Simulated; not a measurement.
# CHBSi (triplet): PBE, BLYP, r2SCAN, B97M-V, PBE0, B3LYP over vertical spin and charge gaps, def2-QZVPP

How well do these functionals follow the top wave-function level for CHBSi (triplet) over vertical spin and charge gaps?

The runs use an electronic-structure code, Gaussian basis; def2-QZVPP, all electrons in the functionals.

Plan: PBE, BLYP, r2SCAN, B97M-V, PBE0, B3LYP, at charge 0, triplet; charge 0, singlet; charge 0, quintet; charge 1, doublet; charge 1, quartet.

2 further runs of the same task are left out: 2 set aside as unsound or not needed.

## 1. The geometry

The geometry is a PBE0/def2-TZVP stationary point (not a proven minimum).

4 atoms, charge 0, spin multiplicity 3.

Atoms are counted from 1 here; the program's logs count them from 0.

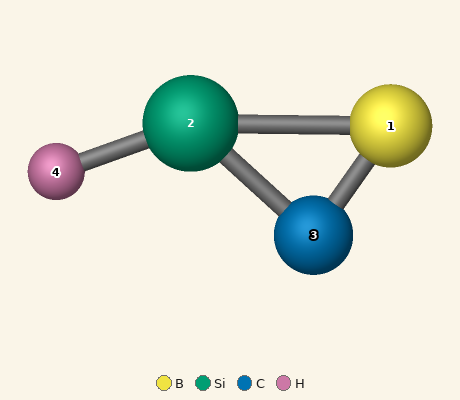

The structure; boron yellow, silicon teal, carbon blue, hydrogen pink; atoms are numbered from 1 in the order of the file.

Coordinates:

```xyz
4
charge 0, multiplicity 3
B     0.0000   -0.5421    1.3116
Si    0.0000   -0.1375   -0.7527
C     0.0000    0.7549    0.7505
H     0.0000    0.6499   -2.0374
```

No dispersion term is added; B97M-V holds VV10 nonlocal correlation. B3LYP takes the VWN-RPA correlation.

The geometry shown and the zero of energy belong to the point charge 0, triplet. The yardstick, UCCSD(T), and other wave-function levels (R restricted, U unrestricted, valence and pair active spaces) come from earlier runs.

## 2. PBE, charge 0, triplet

in.yaml

```yaml
crystal:
  periodic: [false, false, false]
  atoms:
    - {symbol: B, position_ang: [0.000000, -0.542119, 1.311636]}
    - {symbol: Si, position_ang: [0.000000, -0.137461, -0.752718]}
    - {symbol: C, position_ang: [0.000000, 0.754866, 0.750494]}
    - {symbol: H, position_ang: [0.000000, 0.649881, -2.037416]}
basis:
  gaussian: {orbitals: "def2-QZVPP.json"}
magnetization: {spin_polarized: true, initial_magnetization: 2}
hamiltonian: {xc: {name: PBE}}
output: {orbitals: {seedname: orbitals}}
```

Run with:

```
$ dft run in.yaml --threads 1 --pin off --events-out ev --progress --plain --max-ram 2393MiB
```

Standard output, shortened:

```text
Functional definition: PBE
  name "PBE"
  cite "Perdew, Burke & Ernzerhof, Phys. Rev. Lett. 77, 3865 (1996) doi:10.1103/PhysRevLett.77.3865"
  parent pbe
[...]
779 factors; their error is unknown
[...]
mean field -9595.56908034 eV, -352.6306595923 hartree, gradient 5.3e-5 eV, S^2 2.011538; 0 other end points of the search recorded, 0 dependent functions left out
reference -9595.56912239 eV, -352.6306611373 hartree; 14, 12 occupied and 200, 202 virtual orbitals, 779 factors
Total energy: -9595.56912239 eV, -352.6306611373 hartree
```

Run time: 6.5 s. Hardware: 1 thread of Arm Neoverse V2, shared host; peak memory 0.39 GiB.

From the report: ⟨S²⟩ of the determinant 2.012 (pure triplet: 2.00).

## 3. PBE, charge 0, singlet

Changes to in.yaml since step 2:

```diff
@@ -9,3 +9,3 @@
   gaussian: {orbitals: "def2-QZVPP.json"}
-magnetization: {spin_polarized: true, initial_magnetization: 2}
+magnetization: {spin_polarized: true, initial_magnetization: 0}
 hamiltonian: {xc: {name: PBE}}
```

Same command.

Standard output, shortened:

```text
Functional definition: PBE
  name "PBE"
  cite "Perdew, Burke & Ernzerhof, Phys. Rev. Lett. 77, 3865 (1996) doi:10.1103/PhysRevLett.77.3865"
  parent pbe
[...]
779 factors; their error is unknown
[...]
mean field -9595.58741051 eV, -352.6313332135 hartree, gradient 2.6e-5 eV, S^2 0.907337; 6 other end points of the search recorded, 0 dependent functions left out
reference -9595.58745204 eV, -352.6313347399 hartree; 13, 13 occupied and 201, 201 virtual orbitals, 779 factors
Total energy: -9595.58745204 eV, -352.6313347399 hartree
```

Run time: 28 s. Hardware: 1 thread of Arm Neoverse V2, shared host; peak memory 0.45 GiB.

From the report: ⟨S²⟩ of the determinant 0.907 (pure singlet: 0.00). The determinant is far from a pure spin state, so its energy mixes those of several spin states (harmless only where they are near-degenerate, as at dissociation).

From charge 0, triplet: -0.018 eV.

## 4. PBE, charge 0, quintet

Changes to in.yaml since step 3:

```diff
@@ -9,3 +9,3 @@
   gaussian: {orbitals: "def2-QZVPP.json"}
-magnetization: {spin_polarized: true, initial_magnetization: 0}
+magnetization: {spin_polarized: true, initial_magnetization: 4}
 hamiltonian: {xc: {name: PBE}}
```

Launched as before.

Standard output, shortened:

```text
Functional definition: PBE
  name "PBE"
  cite "Perdew, Burke & Ernzerhof, Phys. Rev. Lett. 77, 3865 (1996) doi:10.1103/PhysRevLett.77.3865"
  parent pbe
[...]
779 factors; their error is unknown
[...]
mean field -9592.05487251 eV, -352.5015148364 hartree, gradient 6.6e-5 eV, S^2 6.012624; 13 other end points of the search recorded, 0 dependent functions left out
reference -9592.05491810 eV, -352.5015165119 hartree; 15, 11 occupied and 199, 203 virtual orbitals, 779 factors
Total energy: -9592.05491810 eV, -352.5015165119 hartree
```

It took 36 s on 1 thread of Arm Neoverse V2, shared host; peak memory 0.54 GiB.

From the report: ⟨S²⟩ of the determinant 6.013 (pure quintet: 6.00).

From charge 0, triplet: +3.514 eV.

## 5. PBE, charge 1, doublet

Changes to in.yaml since step 4:

```diff
@@ -9,3 +9,4 @@
   gaussian: {orbitals: "def2-QZVPP.json"}
-magnetization: {spin_polarized: true, initial_magnetization: 4}
+total_charge: 1
+magnetization: {spin_polarized: true, initial_magnetization: 1}
 hamiltonian: {xc: {name: PBE}}
```

Launched as before.

Standard output, shortened:

```text
Functional definition: PBE
  name "PBE"
  cite "Perdew, Burke & Ernzerhof, Phys. Rev. Lett. 77, 3865 (1996) doi:10.1103/PhysRevLett.77.3865"
  parent pbe
[...]
779 factors; their error is unknown
[...]
mean field -9586.98551804 eV, -352.3152194957 hartree, gradient 3.2e-5 eV, S^2 0.800459; 1 other end points of the search recorded, 0 dependent functions left out
reference -9586.98556069 eV, -352.3152210631 hartree; 13, 12 occupied and 201, 202 virtual orbitals, 779 factors
Total energy: -9586.98556069 eV, -352.3152210631 hartree
```

It took 10 s on 1 thread of Arm Neoverse V2, shared host; peak memory 0.39 GiB.

From the report: ⟨S²⟩ of the determinant 0.800 (pure doublet: 0.75).

From charge 0, triplet: +8.584 eV.

## 6. PBE, charge 1, quartet

Changes to in.yaml since step 5:

```diff
@@ -10,3 +10,3 @@
 total_charge: 1
-magnetization: {spin_polarized: true, initial_magnetization: 1}
+magnetization: {spin_polarized: true, initial_magnetization: 3}
 hamiltonian: {xc: {name: PBE}}
```

Launched as before.

Standard output, shortened:

```text
Functional definition: PBE
  name "PBE"
  cite "Perdew, Burke & Ernzerhof, Phys. Rev. Lett. 77, 3865 (1996) doi:10.1103/PhysRevLett.77.3865"
  parent pbe
[...]
779 factors; their error is unknown
[...]
mean field -9585.17736046 eV, -352.2487709304 hartree, gradient 1.2e-5 eV, S^2 3.759773; 6 other end points of the search recorded, 0 dependent functions left out
reference -9585.17740606 eV, -352.2487726062 hartree; 14, 11 occupied and 200, 203 virtual orbitals, 779 factors
Total energy: -9585.17740606 eV, -352.2487726062 hartree
```

Wall time 24 s (1 thread of Arm Neoverse V2, shared host); peak memory 0.43 GiB.

From the report: ⟨S²⟩ of the determinant 3.760 (pure quartet: 3.75).

From charge 0, triplet: +10.392 eV.

## 7. BLYP, charge 0, triplet

Changes to in.yaml since step 6:

```diff
@@ -9,5 +9,3 @@
   gaussian: {orbitals: "def2-QZVPP.json"}
-total_charge: 1
-magnetization: {spin_polarized: true, initial_magnetization: 3}
-hamiltonian: {xc: {name: PBE}}
-output: {orbitals: {seedname: orbitals}}
+magnetization: {spin_polarized: true, initial_magnetization: 2}
+hamiltonian: {xc: {name: BLYP}}
```

Launched as before.

Standard output, shortened:

```text
Functional definition: BLYP
  name "BLYP"
  cite "Becke, Phys. Rev. A 38, 3098 (1988) doi:10.1103/PhysRevA.38.3098"
  cite "Lee, Yang & Parr, Phys. Rev. B 37, 785 (1988) doi:10.1103/PhysRevB.37.785"
[...]
779 factors; their error is unknown
[...]
mean field -9601.50786945 eV, -352.8489060666 hartree, gradient 5.2e-5 eV, S^2 2.009847; 0 other end points of the search recorded, 0 dependent functions left out
reference -9601.50816614 eV, -352.8489169697 hartree; 14, 12 occupied and 200, 202 virtual orbitals, 779 factors
Total energy: -9601.50816614 eV, -352.8489169697 hartree
```

Run time: 6 s. Hardware: 1 thread of Arm Neoverse V2, shared host.

From the report: ⟨S²⟩ of the determinant 2.010 (pure triplet: 2.00).

## 8. BLYP, charge 0, singlet

Changes to in.yaml since step 7:

```diff
@@ -9,3 +9,3 @@
   gaussian: {orbitals: "def2-QZVPP.json"}
-magnetization: {spin_polarized: true, initial_magnetization: 2}
+magnetization: {spin_polarized: true, initial_magnetization: 0}
 hamiltonian: {xc: {name: BLYP}}
```

Launched as before.

Standard output, shortened:

```text
Functional definition: BLYP
  name "BLYP"
  cite "Becke, Phys. Rev. A 38, 3098 (1988) doi:10.1103/PhysRevA.38.3098"
  cite "Lee, Yang & Parr, Phys. Rev. B 37, 785 (1988) doi:10.1103/PhysRevB.37.785"
[...]
779 factors; their error is unknown
[...]
mean field -9601.54641129 eV, -352.8503224530 hartree, gradient 3.3e-5 eV, S^2 0.860567; 7 other end points of the search recorded, 0 dependent functions left out
reference -9601.54670891 eV, -352.8503333904 hartree; 13, 13 occupied and 201, 201 virtual orbitals, 779 factors
Total energy: -9601.54670891 eV, -352.8503333904 hartree
```

Wall time 32 s (1 thread of Arm Neoverse V2, shared host); peak memory 0.49 GiB.

From the report: ⟨S²⟩ of the determinant 0.861 (pure singlet: 0.00). The determinant is far from a pure spin state, so its energy mixes those of several spin states (harmless only where they are near-degenerate, as at dissociation).

From charge 0, triplet: -0.039 eV.

## 9. BLYP, charge 0, quintet

Changes to in.yaml since step 8:

```diff
@@ -9,3 +9,3 @@
   gaussian: {orbitals: "def2-QZVPP.json"}
-magnetization: {spin_polarized: true, initial_magnetization: 0}
+magnetization: {spin_polarized: true, initial_magnetization: 4}
 hamiltonian: {xc: {name: BLYP}}
```

The command is unchanged.

Standard output, shortened:

```text
Functional definition: BLYP
  name "BLYP"
  cite "Becke, Phys. Rev. A 38, 3098 (1988) doi:10.1103/PhysRevA.38.3098"
  cite "Lee, Yang & Parr, Phys. Rev. B 37, 785 (1988) doi:10.1103/PhysRevB.37.785"
[...]
779 factors; their error is unknown
[...]
mean field -9597.86937249 eV, -352.7151937694 hartree, gradient 5.4e-5 eV, S^2 6.010928; 11 other end points of the search recorded, 0 dependent functions left out
reference -9597.86967093 eV, -352.7152047370 hartree; 15, 11 occupied and 199, 203 virtual orbitals, 779 factors
Total energy: -9597.86967093 eV, -352.7152047370 hartree
```

It took 45 s on 1 thread of Arm Neoverse V2, shared host; peak memory 0.54 GiB.

From the report: ⟨S²⟩ of the determinant 6.011 (pure quintet: 6.00).

From charge 0, triplet: +3.638 eV.

## 10. BLYP, charge 1, doublet

Changes to in.yaml since step 9:

```diff
@@ -9,3 +9,4 @@
   gaussian: {orbitals: "def2-QZVPP.json"}
-magnetization: {spin_polarized: true, initial_magnetization: 4}
+total_charge: 1
+magnetization: {spin_polarized: true, initial_magnetization: 1}
 hamiltonian: {xc: {name: BLYP}}
```

Same command.

Standard output, shortened:

```text
Functional definition: BLYP
  name "BLYP"
  cite "Becke, Phys. Rev. A 38, 3098 (1988) doi:10.1103/PhysRevA.38.3098"
  cite "Lee, Yang & Parr, Phys. Rev. B 37, 785 (1988) doi:10.1103/PhysRevB.37.785"
[...]
779 factors; their error is unknown
[...]
mean field -9593.09758553 eV, -352.5398338333 hartree, gradient 2.7e-5 eV, S^2 0.790080; 1 other end points of the search recorded, 0 dependent functions left out
reference -9593.09788486 eV, -352.5398448333 hartree; 13, 12 occupied and 201, 202 virtual orbitals, 779 factors
Total energy: -9593.09788486 eV, -352.5398448333 hartree
```

Wall time 11 s (1 thread of Arm Neoverse V2, shared host); peak memory 0.38 GiB.

From the report: ⟨S²⟩ of the determinant 0.790 (pure doublet: 0.75).

From charge 0, triplet: +8.410 eV.

## 11. BLYP, charge 1, quartet

Changes to in.yaml since step 10:

```diff
@@ -10,3 +10,3 @@
 total_charge: 1
-magnetization: {spin_polarized: true, initial_magnetization: 1}
+magnetization: {spin_polarized: true, initial_magnetization: 3}
 hamiltonian: {xc: {name: BLYP}}
```

Launched as before.

Standard output, shortened:

```text
Functional definition: BLYP
  name "BLYP"
  cite "Becke, Phys. Rev. A 38, 3098 (1988) doi:10.1103/PhysRevA.38.3098"
  cite "Lee, Yang & Parr, Phys. Rev. B 37, 785 (1988) doi:10.1103/PhysRevB.37.785"
[...]
779 factors; their error is unknown
[...]
mean field -9591.29017204 eV, -352.4734126124 hartree, gradient 4.1e-5 eV, S^2 3.759201; 6 other end points of the search recorded, 0 dependent functions left out
reference -9591.29047695 eV, -352.4734238177 hartree; 14, 11 occupied and 200, 203 virtual orbitals, 779 factors
Total energy: -9591.29047695 eV, -352.4734238177 hartree
```

Wall time 26 s (1 thread of Arm Neoverse V2, shared host); peak memory 0.42 GiB.

From the report: ⟨S²⟩ of the determinant 3.759 (pure quartet: 3.75).

From charge 0, triplet: +10.218 eV.

## 12. r2SCAN, charge 0, triplet

Changes to in.yaml since step 11:

```diff
@@ -9,4 +9,3 @@
   gaussian: {orbitals: "def2-QZVPP.json"}
-total_charge: 1
-magnetization: {spin_polarized: true, initial_magnetization: 3}
-hamiltonian: {xc: {name: BLYP}}
+magnetization: {spin_polarized: true, initial_magnetization: 2}
+hamiltonian: {xc: {name: r2SCAN}}
```

Launched as before.

Standard output, shortened:

```text
Functional definition: r2SCAN
  name "r2SCAN"
  cite "Furness, Kaplan, Ning, Perdew & Sun, J. Phys. Chem. Lett. 11, 8208 (2020) doi:10.1021/acs.jpclett.0c02405"
  cite "Furness, Kaplan, Ning, Perdew & Sun, J. Phys. Chem. Lett. 11, 9248 (2020) doi:10.1021/acs.jpclett.0c03077"
  parent r2scan
[...]
779 factors; their error is unknown
[...]
mean field -9600.29846058 eV, -352.8044611102 hartree, gradient 2.0e-5 eV, S^2 2.027874; 0 other end points of the search recorded, 0 dependent functions left out
reference -9600.29847850 eV, -352.8044617688 hartree; 14, 12 occupied and 200, 202 virtual orbitals, 779 factors
Total energy: -9600.29847850 eV, -352.8044617688 hartree
```

Wall time 13 s (1 thread of Arm Neoverse V2, shared host); peak memory 0.43 GiB.

From the report: ⟨S²⟩ of the determinant 2.028 (pure triplet: 2.00).

## 13. r2SCAN, charge 0, singlet

Changes to in.yaml since step 12:

```diff
@@ -9,3 +9,3 @@
   gaussian: {orbitals: "def2-QZVPP.json"}
-magnetization: {spin_polarized: true, initial_magnetization: 2}
+magnetization: {spin_polarized: true, initial_magnetization: 0}
 hamiltonian: {xc: {name: r2SCAN}}
```

Same command.

Standard output, shortened:

```text
Functional definition: r2SCAN
  name "r2SCAN"
  cite "Furness, Kaplan, Ning, Perdew & Sun, J. Phys. Chem. Lett. 11, 8208 (2020) doi:10.1021/acs.jpclett.0c02405"
  cite "Furness, Kaplan, Ning, Perdew & Sun, J. Phys. Chem. Lett. 11, 9248 (2020) doi:10.1021/acs.jpclett.0c03077"
  parent r2scan
[...]
779 factors; their error is unknown
[...]
mean field -9600.27079194 eV, -352.8034443066 hartree, gradient 2.3e-5 eV, S^2 0.970572; 4 other end points of the search recorded, 0 dependent functions left out
reference -9600.27080957 eV, -352.8034449544 hartree; 13, 13 occupied and 201, 201 virtual orbitals, 779 factors
Total energy: -9600.27080957 eV, -352.8034449544 hartree
```

Wall time 44 s (1 thread of Arm Neoverse V2, shared host); peak memory 0.47 GiB.

From the report: ⟨S²⟩ of the determinant 0.971 (pure singlet: 0.00). The determinant is far from a pure spin state, so its energy mixes those of several spin states (harmless only where they are near-degenerate, as at dissociation).

From charge 0, triplet: +0.028 eV.

## 14. r2SCAN, charge 0, quintet

Changes to in.yaml since step 13:

```diff
@@ -9,3 +9,3 @@
   gaussian: {orbitals: "def2-QZVPP.json"}
-magnetization: {spin_polarized: true, initial_magnetization: 0}
+magnetization: {spin_polarized: true, initial_magnetization: 4}
 hamiltonian: {xc: {name: r2SCAN}}
```

Same command.

Standard output, shortened:

```text
Functional definition: r2SCAN
  name "r2SCAN"
  cite "Furness, Kaplan, Ning, Perdew & Sun, J. Phys. Chem. Lett. 11, 8208 (2020) doi:10.1021/acs.jpclett.0c02405"
  cite "Furness, Kaplan, Ning, Perdew & Sun, J. Phys. Chem. Lett. 11, 9248 (2020) doi:10.1021/acs.jpclett.0c03077"
  parent r2scan
[...]
779 factors; their error is unknown
[...]
mean field -9596.94637721 eV, -352.6812743186 hartree, gradient 4.5e-5 eV, S^2 6.030184; 6 other end points of the search recorded, 0 dependent functions left out
reference -9596.94639586 eV, -352.6812750039 hartree; 15, 11 occupied and 199, 203 virtual orbitals, 779 factors
Total energy: -9596.94639586 eV, -352.6812750039 hartree
```

Wall time 49 s (1 thread of Arm Neoverse V2, shared host); peak memory 0.53 GiB.

From the report: ⟨S²⟩ of the determinant 6.030 (pure quintet: 6.00).

From charge 0, triplet: +3.352 eV.

## 15. r2SCAN, charge 1, doublet

Changes to in.yaml since step 14:

```diff
@@ -9,3 +9,4 @@
   gaussian: {orbitals: "def2-QZVPP.json"}
-magnetization: {spin_polarized: true, initial_magnetization: 4}
+total_charge: 1
+magnetization: {spin_polarized: true, initial_magnetization: 1}
 hamiltonian: {xc: {name: r2SCAN}}
```

Launched as before.

Standard output, shortened:

```text
Functional definition: r2SCAN
  name "r2SCAN"
  cite "Furness, Kaplan, Ning, Perdew & Sun, J. Phys. Chem. Lett. 11, 8208 (2020) doi:10.1021/acs.jpclett.0c02405"
  cite "Furness, Kaplan, Ning, Perdew & Sun, J. Phys. Chem. Lett. 11, 9248 (2020) doi:10.1021/acs.jpclett.0c03077"
  parent r2scan
[...]
779 factors; their error is unknown
[...]
mean field -9591.56399364 eV, -352.4834753707 hartree, gradient 3.0e-5 eV, S^2 0.880279; 4 other end points of the search recorded, 0 dependent functions left out
reference -9591.56400967 eV, -352.4834759596 hartree; 13, 12 occupied and 201, 202 virtual orbitals, 779 factors
Total energy: -9591.56400967 eV, -352.4834759596 hartree
```

Wall time 27 s (1 thread of Arm Neoverse V2, shared host); peak memory 0.44 GiB.

From the report: ⟨S²⟩ of the determinant 0.880 (pure doublet: 0.75).

From charge 0, triplet: +8.734 eV.

## 16. r2SCAN, charge 1, quartet

Changes to in.yaml since step 15:

```diff
@@ -10,3 +10,3 @@
 total_charge: 1
-magnetization: {spin_polarized: true, initial_magnetization: 1}
+magnetization: {spin_polarized: true, initial_magnetization: 3}
 hamiltonian: {xc: {name: r2SCAN}}
```

Launched as before.

Standard output, shortened:

```text
Functional definition: r2SCAN
  name "r2SCAN"
  cite "Furness, Kaplan, Ning, Perdew & Sun, J. Phys. Chem. Lett. 11, 8208 (2020) doi:10.1021/acs.jpclett.0c02405"
  cite "Furness, Kaplan, Ning, Perdew & Sun, J. Phys. Chem. Lett. 11, 9248 (2020) doi:10.1021/acs.jpclett.0c03077"
  parent r2scan
[...]
779 factors; their error is unknown
[...]
mean field -9589.97403804 eV, -352.4250455800 hartree, gradient 1.8e-5 eV, S^2 3.774026; 5 other end points of the search recorded, 0 dependent functions left out
reference -9589.97405455 eV, -352.4250461868 hartree; 14, 11 occupied and 200, 203 virtual orbitals, 779 factors
Total energy: -9589.97405455 eV, -352.4250461868 hartree
```

Wall time 48 s (1 thread of Arm Neoverse V2, shared host); peak memory 0.52 GiB.

From the report: ⟨S²⟩ of the determinant 3.774 (pure quartet: 3.75).

From charge 0, triplet: +10.324 eV.

## 17. B97M-V, charge 0, triplet

Changes to in.yaml since step 16:

```diff
@@ -9,4 +9,3 @@
   gaussian: {orbitals: "def2-QZVPP.json"}
-total_charge: 1
-magnetization: {spin_polarized: true, initial_magnetization: 3}
-hamiltonian: {xc: {name: r2SCAN}}
+magnetization: {spin_polarized: true, initial_magnetization: 2}
+hamiltonian: {xc: {name: B97M-V}}
```

The command is unchanged.

Standard output, shortened:

```text
Functional definition: B97M-V
  name "B97M-V"
  cite "Mardirossian & Head-Gordon, J. Chem. Phys. 142, 074111 (2015) doi:10.1063/1.4907719"
  cite "Becke, J. Chem. Phys. 107, 8554 (1997) doi:10.1063/1.475007"
  cite "Vydrov & Van Voorhis, J. Chem. Phys. 133, 244103 (2010) doi:10.1063/1.3521275"
  # Of w^i u^j: cxij and so on, Table III.
[...]
  gx(w, u) = cx00 + cx01*u + cx02*u^2 + (cx10 + cx11*u)*w
[...]
  gos(w, u) = cos00 + cos01*u + cos03*u^3 + cos10*w + cos32*w^3*u^2
[...]
      + integral(e_c_pw_mod_opposite_spin*gos(b97_w_opposite, b97_u_opposite)) + vv10(b, c)
779 factors; their error is unknown
[...]
mean field -9600.34678861 eV, -352.8062371328 hartree, gradient 6.9e-5 eV, S^2 2.014582; 0 other end points of the search recorded, 0 dependent functions left out
reference -9600.34684929 eV, -352.8062393624 hartree; 14, 12 occupied and 200, 202 virtual orbitals, 779 factors
Total energy: -9600.34684929 eV, -352.8062393624 hartree
```

It took 20 s on 1 thread of Arm Neoverse V2, shared host; peak memory 0.35 GiB.

From the report: ⟨S²⟩ of the determinant 2.015 (pure triplet: 2.00).

## 18. B97M-V, charge 0, singlet

Changes to in.yaml since step 17:

```diff
@@ -9,3 +9,3 @@
   gaussian: {orbitals: "def2-QZVPP.json"}
-magnetization: {spin_polarized: true, initial_magnetization: 2}
+magnetization: {spin_polarized: true, initial_magnetization: 0}
 hamiltonian: {xc: {name: B97M-V}}
```

Same command.

Standard output, shortened:

```text
Functional definition: B97M-V
  name "B97M-V"
  cite "Mardirossian & Head-Gordon, J. Chem. Phys. 142, 074111 (2015) doi:10.1063/1.4907719"
  cite "Becke, J. Chem. Phys. 107, 8554 (1997) doi:10.1063/1.475007"
  cite "Vydrov & Van Voorhis, J. Chem. Phys. 133, 244103 (2010) doi:10.1063/1.3521275"
  # Of w^i u^j: cxij and so on, Table III.
[...]
  gx(w, u) = cx00 + cx01*u + cx02*u^2 + (cx10 + cx11*u)*w
[...]
  gos(w, u) = cos00 + cos01*u + cos03*u^3 + cos10*w + cos32*w^3*u^2
[...]
      + integral(e_c_pw_mod_opposite_spin*gos(b97_w_opposite, b97_u_opposite)) + vv10(b, c)
779 factors; their error is unknown
[...]
mean field -9600.31360716 eV, -352.8050177369 hartree, gradient 4.2e-5 eV, S^2 0.927956; 5 other end points of the search recorded, 0 dependent functions left out
reference -9600.31366680 eV, -352.8050199285 hartree; 13, 13 occupied and 201, 201 virtual orbitals, 779 factors
Total energy: -9600.31366680 eV, -352.8050199285 hartree
```

It took 79 s on 1 thread of Arm Neoverse V2, shared host; peak memory 0.54 GiB.

From the report: ⟨S²⟩ of the determinant 0.928 (pure singlet: 0.00). The determinant is far from a pure spin state, so its energy mixes those of several spin states (harmless only where they are near-degenerate, as at dissociation).

From charge 0, triplet: +0.033 eV.

[end of part 1 of 2]
